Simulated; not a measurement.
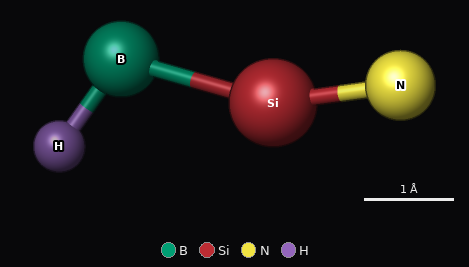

Fig. 1: The structure (ball-and-stick view, seen at an oblique angle). Bond lengths as drawn: B–H 1.22 Å, B–Si 2.00 Å and N–Si 1.59 Å.

**Run report: BSiNH (charge −1), single-point calculation**

- system: BSiNH, charge −1
- method: RKS PBE-D4/def2-TZVPPD

The geometry comes from this level: PBE0-D4/def2-TZVPD.

**Log**
```
Functional definition: PBE
  name "PBE"
  cite "Perdew, Burke & Ernzerhof, Phys. Rev. Lett. 77, 3865 (1996) doi:10.1103/PhysRevLett.77.3865"
  parent pbe
  parameter kappa = 0.804
  parameter beta = 0.06672455060314922
  exchange = pbe_x(kappa = kappa, mu = beta*pi^2/3)
  correlation = pbe_c(beta = beta)
708 factors; their error is unknown
mean field evaluation 1: about -10045.7096 eV, gradient 4.3e1 eV
mean field evaluation 2: about -9974.1678 eV, gradient 1.4e2 eV
mean field evaluation 4: about -10050.0723 eV, gradient 1.4e1 eV
mean field evaluation 8: about -10050.7752 eV, gradient 1.5e0 eV
mean field evaluation 16: about -10050.7658 eV, gradient 2.1e-2 eV
mean field -10050.76580506 eV, -369.3588306822 hartree, gradient 2.8e-5 eV, S^2 0.000000; 1 other end points of the search recorded, 0 dependent functions left out
reference -10050.76584985 eV, -369.3588323283 hartree; 14, 14 occupied and 125, 125 virtual orbitals, 708 factors
Total energy: -10050.86162196 eV, -369.3623518882 hartree
```

The run was set up as follows.

**Input**
```yaml
crystal:
  periodic: [false, false, false]
  atoms:
    - {symbol: B, position_ang: [-2.143679, 1.245459, 0.469796]}
    - {symbol: Si, position_ang: [-0.530921, 0.234425, -0.141419]}
    - {symbol: N, position_ang: [0.985823, -0.223150, -0.196337]}
    - {symbol: H, position_ang: [-3.122830, 0.898432, -0.172352]}
basis:
  gaussian: {orbitals: "def2-TZVPPD.json"}
total_charge: -1
hamiltonian: {xc: pbe, dispersion: d4}
```

Command:
```bash
dft run in.yaml --threads 2 --pin off --events-out ev --progress --plain --max-ram 4352MiB
```

**Key numbers**

```json
{"quantity": "outcome", "value": "converged"}
{"quantity": "total energy", "value": "−10050.8616 eV"}
{"quantity": "mean-field energy", "value": "−10050.7658 eV"}
{"quantity": "dispersion energy", "value": "−0.0958 eV"}
{"quantity": "SCF solution under orbital rotations", "value": "stable"}
{"quantity": "hardware", "value": "2 threads of Arm Neoverse V2, 23 GiB of memory available, shared host"}
{"quantity": "wall time", "value": "1.3 s (CPU time 2.4 s)"}
{"quantity": "peak memory", "value": "0.11 GiB"}
```
